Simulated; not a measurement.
# MgNaH (singlet): wB97M-V, B2PLYP, RKS PBE0 over a scan of the distance Mg2–H3, cc-pVTZ

Aim: run MgNaH (singlet) with these functionals over a scan of the distance Mg2–H3, and hold them against the top wave-function level at the same points.

Method: cc-pVTZ, all electrons in the functionals, frozen cores in the correlation of double hybrids and RPA; program: unnamed code, Gaussian basis.

The runs, in order: wB97M-V, B2PLYP, RKS PBE0, at 1.427 Å; 1.603 Å; 1.747 Å; 1.925 Å; 2.150 Å; 2.414 Å; 2.766 Å; 3.225 Å; 3.924 Å; 4.603 Å; 5.875 Å (not every functional at every point).

42 further runs of the same task are left out: 22 for a known fault of the program, 13 that didn't finish, 7 set aside as unsound or not needed.

**1. The geometry**

The geometry derives from a PBE0/def2-TZVP stationary point (not a proven minimum). One bond is set to the value named and the two fragments are kept rigid.

3 atoms, charge 0, spin multiplicity 1.

Atoms are counted from 1 here; the program's logs count them from 0.

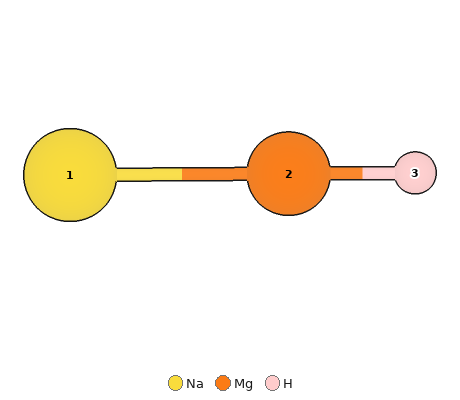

The structure; sodium yellow, magnesium orange, hydrogen pink; atoms are numbered from 1 in the order of the file.

No dispersion term is added; wB97M-V holds VV10 nonlocal correlation.

The geometry shown and the zero of energy belong to the point 1.747 Å. The yardstick, FCI, and other wave-function levels (R restricted, U unrestricted, valence and pair active spaces) come from earlier runs.

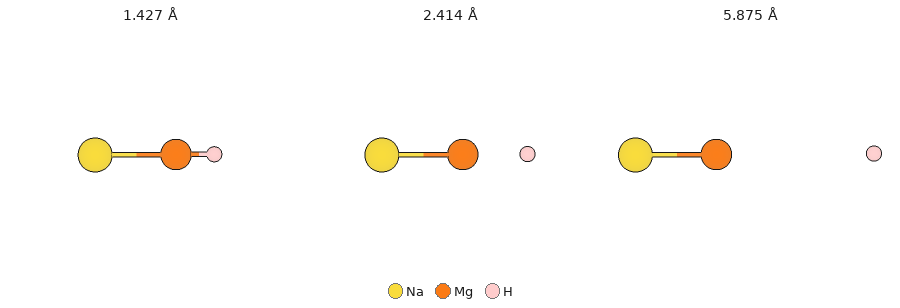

Three points of the scan; sticks are drawn by distance.

**2. wB97M-V, 1.427 Å**

in.yaml reads:

```yaml
crystal:
  periodic: [false, false, false]
  atoms:
    - {symbol: Na, position_ang: [0.000000, 0.000000, 2.486400]}
    - {symbol: Mg, position_ang: [0.000000, 0.000000, -0.529700]}
    - {symbol: H, position_ang: [0.000000, 0.000000, -1.956700]}
basis:
  gaussian: {orbitals: cc-pVTZ}
hamiltonian: {xc: {name: wB97M-V}}
output: {forces: true, orbitals: {seedname: orbitals}}
```

On the command line:

```console
> dft run in.yaml --threads 1 --pin off --events-out ev --progress --plain --max-ram 2393MiB
```

The log of the run, cut to the lines that bear on the results:

```text
Functional definition: wB97M-V
  name "wB97M-V"
  cite "Mardirossian & Head-Gordon, J. Chem. Phys. 144, 214110 (2016) doi:10.1063/1.4952647"
  cite "Becke, J. Chem. Phys. 107, 8554 (1997) doi:10.1063/1.475007"
  cite "Vydrov & Van Voorhis, J. Chem. Phys. 133, 244103 (2010) doi:10.1063/1.3521275"
  # Of w^i u^j: cxij and so on, Table III.
[...]
  gx(w, u) = 1 - cx + cx01*u + cx10*w
  gss(w, u) = css00 + css04*u^4 + css10*w + css20*w^2 + css43*w^4*u^3
  gos(w, u) = cos00 + cos10*w + (cos20 + cos21*u)*w^2 + (cos60 + cos61*u)*w^6
[...]
      + integral(e_c_pw_mod_opposite_spin*gos(b97_w_opposite, b97_u_opposite)) + vv10(b, c)
598 factors; their error is unknown
183 factors; integrals over basis functions are off by at most 1.5e-4 eV
[...]
mean field -9874.89611213 eV, -362.8957386756 hartree, gradient 5.5e-5 eV, S^2 0.000000; 0 other end points of the search recorded, 0 dependent functions left out
[...]
reference -9874.89617465 eV, -362.8957409732 hartree; 12, 12 occupied and 70, 70 virtual orbitals, 598 factors
Total energy: -9874.89617465 eV, -362.8957409732 hartree
Atom 0 at     0.000000     0.000000     2.486400 Å, force     0.000000     0.000000    -0.152878 eV/Å
Atom 1 at     0.000000     0.000000    -0.529700 Å, force    -0.000000    -0.000000     4.751123 eV/Å
Atom 2 at     0.000000     0.000000    -1.956700 Å, force     0.000000     0.000000    -4.598245 eV/Å
Dipole moment:    -0.000000     0.000000     0.981997 e Å
```

Wall time 11 s (1 thread of Arm Neoverse V1, shared host).

**3. wB97M-V, 1.603 Å**

in.yaml reads:

```yaml
crystal:
  periodic: [false, false, false]
  atoms:
    - {symbol: Na, position_ang: [0.000000, 0.000000, 2.545067]}
    - {symbol: Mg, position_ang: [0.000000, 0.000000, -0.471033]}
    - {symbol: H, position_ang: [0.000000, 0.000000, -2.074033]}
basis:
  gaussian: {orbitals: cc-pVTZ}
hamiltonian: {xc: {name: wB97M-V}}
output: {orbitals: {seedname: orbitals}}
```

Launched as before.

The log of the run, cut to the lines that bear on the results:

```text
Functional definition: wB97M-V
  name "wB97M-V"
  cite "Mardirossian & Head-Gordon, J. Chem. Phys. 144, 214110 (2016) doi:10.1063/1.4952647"
  cite "Becke, J. Chem. Phys. 107, 8554 (1997) doi:10.1063/1.475007"
  cite "Vydrov & Van Voorhis, J. Chem. Phys. 133, 244103 (2010) doi:10.1063/1.3521275"
  # Of w^i u^j: cxij and so on, Table III.
[...]
  gx(w, u) = 1 - cx + cx01*u + cx10*w
[...]
      + integral(e_c_pw_mod_opposite_spin*gos(b97_w_opposite, b97_u_opposite)) + vv10(b, c)
598 factors; their error is unknown
183 factors; integrals over basis functions are off by at most 1.5e-4 eV
[...]
mean field -9875.39682041 eV, -362.9141393658 hartree, gradient 3.9e-5 eV, S^2 0.000000; 0 other end points of the search recorded, 0 dependent functions left out
reference -9875.39688320 eV, -362.9141416730 hartree; 12, 12 occupied and 70, 70 virtual orbitals, 598 factors
Total energy: -9875.39688320 eV, -362.9141416730 hartree
```

Run time: 8.5 s. Hardware: 1 thread of Arm Neoverse V1, shared host.

**4. wB97M-V, 1.747 Å**

in.yaml reads:

```yaml
crystal:
  periodic: [false, false, false]
  atoms:
    - {symbol: Na, position_ang: [0.000000, 0.000000, 2.593200]}
    - {symbol: Mg, position_ang: [0.000000, 0.000000, -0.422900]}
    - {symbol: H, position_ang: [0.000000, 0.000000, -2.170300]}
basis:
  gaussian: {orbitals: cc-pVTZ}
hamiltonian: {xc: {name: wB97M-V}}
output: {forces: true, orbitals: {seedname: orbitals}}
```

The command is unchanged.

The log of the run, cut to the lines that bear on the results:

```text
Functional definition: wB97M-V
  name "wB97M-V"
  cite "Mardirossian & Head-Gordon, J. Chem. Phys. 144, 214110 (2016) doi:10.1063/1.4952647"
  cite "Becke, J. Chem. Phys. 107, 8554 (1997) doi:10.1063/1.475007"
  cite "Vydrov & Van Voorhis, J. Chem. Phys. 133, 244103 (2010) doi:10.1063/1.3521275"
  # Of w^i u^j: cxij and so on, Table III.
[...]
  gx(w, u) = 1 - cx + cx01*u + cx10*w
[...]
reference -9875.48540389 eV, -362.9173947485 hartree; 12, 12 occupied and 70, 70 virtual orbitals, 598 factors
Total energy: -9875.48540389 eV, -362.9173947485 hartree
Atom 0 at     0.000000     0.000000     2.593200 Å, force     0.000000    -0.000000    -0.180136 eV/Å
Atom 1 at     0.000000     0.000000    -0.422900 Å, force    -0.000000     0.000000     0.122389 eV/Å
Atom 2 at     0.000000     0.000000    -2.170300 Å, force     0.000000    -0.000000     0.057747 eV/Å
Dipole moment:     0.000000    -0.000000     1.301035 e Å
```

Wall time 9.5 s (1 thread of Arm Neoverse V1, shared host).

**5. wB97M-V, 1.925 Å**

in.yaml reads:

```yaml
crystal:
  periodic: [false, false, false]
  atoms:
    - {symbol: Na, position_ang: [0.000000, 0.000000, -2.652400]}
    - {symbol: Mg, position_ang: [0.000000, 0.000000, 0.363700]}
    - {symbol: H, position_ang: [0.000000, 0.000000, 2.288700]}
basis:
  gaussian: {orbitals: cc-pVTZ}
hamiltonian: {xc: {name: wB97M-V}}
output: {orbitals: {seedname: orbitals}}
```

Launched as before.

The log of the run, cut to the lines that bear on the results:

```text
Functional definition: wB97M-V
  name "wB97M-V"
  cite "Mardirossian & Head-Gordon, J. Chem. Phys. 144, 214110 (2016) doi:10.1063/1.4952647"
  cite "Becke, J. Chem. Phys. 107, 8554 (1997) doi:10.1063/1.475007"
  cite "Vydrov & Van Voorhis, J. Chem. Phys. 133, 244103 (2010) doi:10.1063/1.3521275"
  # Of w^i u^j: cxij and so on, Table III.
[...]
  gx(w, u) = 1 - cx + cx01*u + cx10*w
[...]
      + integral(e_c_pw_mod_opposite_spin*gos(b97_w_opposite, b97_u_opposite)) + vv10(b, c)
598 factors; their error is unknown
183 factors; integrals over basis functions are off by at most 1.6e-4 eV
[...]
mean field -9875.37735881 eV, -362.9134241650 hartree, gradient 1.9e-5 eV, S^2 0.000000; 0 other end points of the search recorded, 0 dependent functions left out
reference -9875.37742148 eV, -362.9134264681 hartree; 12, 12 occupied and 70, 70 virtual orbitals, 598 factors
Total energy: -9875.37742148 eV, -362.9134264681 hartree
```

It took 7.5 s on 1 thread of Arm Neoverse V1, shared host.

From 1.747 Å: +0.108 eV.

**6. wB97M-V, 2.150 Å**

in.yaml reads:

```yaml
crystal:
  periodic: [false, false, false]
  atoms:
    - {symbol: Na, position_ang: [0.000000, 0.000000, 2.727400]}
    - {symbol: Mg, position_ang: [0.000000, 0.000000, -0.288700]}
    - {symbol: H, position_ang: [0.000000, 0.000000, -2.438700]}
basis:
  gaussian: {orbitals: cc-pVTZ}
hamiltonian: {xc: {name: wB97M-V}}
output: {orbitals: {seedname: orbitals}}
```

The command is unchanged.

The log of the run, cut to the lines that bear on the results:

```text
Functional definition: wB97M-V
  name "wB97M-V"
  cite "Mardirossian & Head-Gordon, J. Chem. Phys. 144, 214110 (2016) doi:10.1063/1.4952647"
  cite "Becke, J. Chem. Phys. 107, 8554 (1997) doi:10.1063/1.475007"
  cite "Vydrov & Van Voorhis, J. Chem. Phys. 133, 244103 (2010) doi:10.1063/1.3521275"
  # Of w^i u^j: cxij and so on, Table III.
[...]
  gx(w, u) = 1 - cx + cx01*u + cx10*w
[...]
      + integral(e_c_pw_mod_opposite_spin*gos(b97_w_opposite, b97_u_opposite)) + vv10(b, c)
598 factors; their error is unknown
183 factors; integrals over basis functions are off by at most 1.6e-4 eV
[...]
mean field -9875.07280330 eV, -362.9022319567 hartree, gradient 4.7e-5 eV, S^2 0.000000; 0 other end points of the search recorded, 0 dependent functions left out
reference -9875.07286600 eV, -362.9022342605 hartree; 12, 12 occupied and 70, 70 virtual orbitals, 598 factors
Total energy: -9875.07286600 eV, -362.9022342605 hartree
```

Wall time 7 s (1 thread of Arm Neoverse V1, shared host).

From 1.747 Å: +0.413 eV.

**7. wB97M-V, 2.414 Å**

in.yaml reads:

```yaml
crystal:
  periodic: [false, false, false]
  atoms:
    - {symbol: Na, position_ang: [0.000000, 0.000000, -2.815400]}
    - {symbol: Mg, position_ang: [0.000000, 0.000000, 0.200700]}
    - {symbol: H, position_ang: [0.000000, 0.000000, 2.614700]}
basis:
  gaussian: {orbitals: cc-pVTZ}
hamiltonian: {xc: {name: wB97M-V}}
output: {forces: true, orbitals: {seedname: orbitals}}
```

Launched as before.

The log of the run, cut to the lines that bear on the results:

```text
Functional definition: wB97M-V
  name "wB97M-V"
  cite "Mardirossian & Head-Gordon, J. Chem. Phys. 144, 214110 (2016) doi:10.1063/1.4952647"
  cite "Becke, J. Chem. Phys. 107, 8554 (1997) doi:10.1063/1.475007"
  cite "Vydrov & Van Voorhis, J. Chem. Phys. 133, 244103 (2010) doi:10.1063/1.3521275"
  # Of w^i u^j: cxij and so on, Table III.
[...]
  gx(w, u) = 1 - cx + cx01*u + cx10*w
[...]
reference -9874.63341182 eV, -362.8860846174 hartree; 12, 12 occupied and 70, 70 virtual orbitals, 598 factors
Total energy: -9874.63341182 eV, -362.8860846174 hartree
Atom 0 at     0.000000     0.000000    -2.815400 Å, force    -0.000000    -0.000000     0.195860 eV/Å
Atom 1 at     0.000000     0.000000     0.200700 Å, force    -0.000000    -0.000000     1.508347 eV/Å
Atom 2 at     0.000000     0.000000     2.614700 Å, force    -0.000000    -0.000000    -1.704208 eV/Å
Dipole moment:    -0.000000     0.000000    -2.071196 e Å
```

Run time: 9 s. Hardware: 1 thread of Arm Neoverse V1, shared host.

From 1.747 Å: +0.852 eV.

**8. wB97M-V, 2.766 Å**

in.yaml reads:

```yaml
crystal:
  periodic: [false, false, false]
  atoms:
    - {symbol: Na, position_ang: [0.000000, 0.000000, 2.932733]}
    - {symbol: Mg, position_ang: [0.000000, 0.000000, -0.083367]}
    - {symbol: H, position_ang: [0.000000, 0.000000, -2.849367]}
basis:
  gaussian: {orbitals: cc-pVTZ}
magnetization: {spin_polarized: true, initial_magnetization: 0}
hamiltonian: {xc: {name: wB97M-V}}
output: {forces: true, orbitals: {seedname: orbitals}}
```

The command is unchanged.

The log of the run, cut to the lines that bear on the results:

```text
Functional definition: wB97M-V
  name "wB97M-V"
  cite "Mardirossian & Head-Gordon, J. Chem. Phys. 144, 214110 (2016) doi:10.1063/1.4952647"
  cite "Becke, J. Chem. Phys. 107, 8554 (1997) doi:10.1063/1.475007"
  cite "Vydrov & Van Voorhis, J. Chem. Phys. 133, 244103 (2010) doi:10.1063/1.3521275"
  # Of w^i u^j: cxij and so on, Table III.
[...]
  gx(w, u) = 1 - cx + cx01*u + cx10*w
[...]
reference -9874.04986044 eV, -362.8646394999 hartree; 12, 12 occupied and 70, 70 virtual orbitals, 598 factors
Total energy: -9874.04986044 eV, -362.8646394999 hartree
Atom 0 at     0.000000     0.000000     2.932733 Å, force     0.000000     0.000000    -0.184175 eV/Å
Atom 1 at     0.000000     0.000000    -0.083367 Å, force    -0.000000    -0.000000    -1.397306 eV/Å
Atom 2 at     0.000000     0.000000    -2.849367 Å, force    -0.000000    -0.000000     1.581480 eV/Å
Dipole moment:     0.000000    -0.000000     2.471374 e Å
```

Wall time 18 s (1 thread of Arm Neoverse V1, shared host); peak memory 0.32 GiB.

From the report: ⟨S²⟩ of the determinant 0.000 (pure singlet: 0.00).

From 1.747 Å: +1.436 eV.

**9. wB97M-V, 3.225 Å**

in.yaml reads:

```yaml
crystal:
  periodic: [false, false, false]
  atoms:
    - {symbol: Na, position_ang: [0.000000, 0.000000, 3.085733]}
    - {symbol: Mg, position_ang: [0.000000, 0.000000, 0.069633]}
    - {symbol: H, position_ang: [0.000000, 0.000000, -3.155367]}
basis:
  gaussian: {orbitals: cc-pVTZ}
magnetization: {spin_polarized: true, initial_magnetization: 0}
hamiltonian: {xc: {name: wB97M-V}}
output: {forces: true, orbitals: {seedname: orbitals}}
```

The command is unchanged.

The log of the run, cut to the lines that bear on the results:

```text
Functional definition: wB97M-V
  name "wB97M-V"
  cite "Mardirossian & Head-Gordon, J. Chem. Phys. 144, 214110 (2016) doi:10.1063/1.4952647"
  cite "Becke, J. Chem. Phys. 107, 8554 (1997) doi:10.1063/1.475007"
  cite "Vydrov & Van Voorhis, J. Chem. Phys. 133, 244103 (2010) doi:10.1063/1.3521275"
  # Of w^i u^j: cxij and so on, Table III.
[...]
  gx(w, u) = 1 - cx + cx01*u + cx10*w
[...]
reference -9873.38655259 eV, -362.8402633858 hartree; 12, 12 occupied and 70, 70 virtual orbitals, 598 factors
Total energy: -9873.38655259 eV, -362.8402633858 hartree
Atom 0 at     0.000000     0.000000     3.085733 Å, force     0.000000    -0.000000    -0.156049 eV/Å
Atom 1 at     0.000000     0.000000     0.069633 Å, force     0.000000    -0.000000    -1.149544 eV/Å
Atom 2 at     0.000000     0.000000    -3.155367 Å, force     0.000000     0.000000     1.305593 eV/Å
Dipole moment:    -0.000000     0.000000     2.934685 e Å
```

Run time: 36 s. Hardware: 1 thread of Arm Neoverse V1, shared host; peak memory 0.35 GiB.

From the report: ⟨S²⟩ of the determinant 0.000 (pure singlet: 0.00).

From 1.747 Å: +2.099 eV.

**10. wB97M-V, 3.924 Å**

in.yaml reads:

```yaml
crystal:
  periodic: [false, false, false]
  atoms:
    - {symbol: Na, position_ang: [0.000000, 0.000000, 3.318733]}
    - {symbol: Mg, position_ang: [0.000000, 0.000000, 0.302633]}
    - {symbol: H, position_ang: [0.000000, 0.000000, -3.621367]}
basis:
  gaussian: {orbitals: cc-pVTZ}
magnetization: {spin_polarized: true, initial_magnetization: 0}
hamiltonian: {xc: {name: wB97M-V}}
output: {forces: true, orbitals: {seedname: orbitals}}
```

The command is unchanged.

The log of the run:

```text
Functional definition: wB97M-V
  name "wB97M-V"
  cite "Mardirossian & Head-Gordon, J. Chem. Phys. 144, 214110 (2016) doi:10.1063/1.4952647"
  cite "Becke, J. Chem. Phys. 107, 8554 (1997) doi:10.1063/1.475007"
  cite "Vydrov & Van Voorhis, J. Chem. Phys. 133, 244103 (2010) doi:10.1063/1.3521275"
  # Of w^i u^j: cxij and so on, Table III.
  parameter omega = 0.3/bohr
  parameter cx = 0.15
  parameter cx01 = 1.007
  parameter cx10 = 0.259
  parameter css00 = 0.443
  parameter css04 = -1.437
  parameter css10 = -4.535
  parameter css20 = -3.390
  parameter css43 = 4.278
  parameter cos00 = 1.000
  parameter cos10 = 1.358
  parameter cos20 = 2.924
  parameter cos21 = -8.812
  parameter cos60 = -1.390
  parameter cos61 = 9.142
  parameter b = 6.0
  parameter c = 0.01
  gx(w, u) = 1 - cx + cx01*u + cx10*w
  gss(w, u) = css00 + css04*u^4 + css10*w + css20*w^2 + css43*w^4*u^3
  gos(w, u) = cos00 + cos10*w + (cos20 + cos21*u)*w^2 + (cos60 + cos61*u)*w^6
  exchange = spin_sum(e_x_unif_sr(omega)*gx(b97_w, b97_u_x)) + cx*exact_x_sr(omega) + exact_x_lr(omega)
  correlation = spin_sum(e_c_pw_mod_same_spin*gss(b97_w, b97_u_same))
      + integral(e_c_pw_mod_opposite_spin*gos(b97_w_opposite, b97_u_opposite)) + vv10(b, c)
598 factors; their error is unknown
183 factors; integrals over basis functions are off by at most 1.7e-4 eV
mean field evaluation 1: about -9870.1823 eV, gradient 1.0e1 eV
mean field evaluation 2: about -9859.6118 eV, gradient 1.2e1 eV
mean field evaluation 4: about -9871.7758 eV, gradient 5.1e0 eV
mean field evaluation 8: about -9872.5461 eV, gradient 3.3e-1 eV
mean field evaluation 16: about -9872.6095 eV, gradient 1.9e-3 eV
mean field evaluation 32: about -9872.9698 eV, gradient 6.0e-5 eV
mean field evaluation 64: about -9872.9672 eV, gradient 1.7e-1 eV
mean field -9872.96977165 eV, -362.8249469690 hartree, gradient 1.5e-5 eV, S^2 0.915768; 6 other end points of the search recorded, 0 dependent functions left out
the calculation of the forces begins
reference -9872.96982452 eV, -362.8249489119 hartree; 12, 12 occupied and 70, 70 virtual orbitals, 598 factors
Total energy: -9872.96982452 eV, -362.8249489119 hartree
Atom 0 at     0.000000     0.000000     3.318733 Å, force     0.000000     0.000000     0.300786 eV/Å
Atom 1 at     0.000000     0.000000     0.302633 Å, force    -0.000000    -0.000000    -0.487752 eV/Å
Atom 2 at     0.000000     0.000000    -3.621367 Å, force     0.000000    -0.000000     0.186965 eV/Å
Dipole moment:     0.000000     0.000000     0.604788 e Å
```

It took 67 s on 1 thread of Arm Neoverse V1, shared host; peak memory 0.36 GiB.

From the report: ⟨S²⟩ of the determinant 0.916 (pure singlet: 0.00). The determinant is far from a pure spin state, so its energy mixes those of several spin states (harmless only where they are near-degenerate, as at dissociation).

From 1.747 Å: +2.516 eV.

(Part 1 of 3 ends here.)
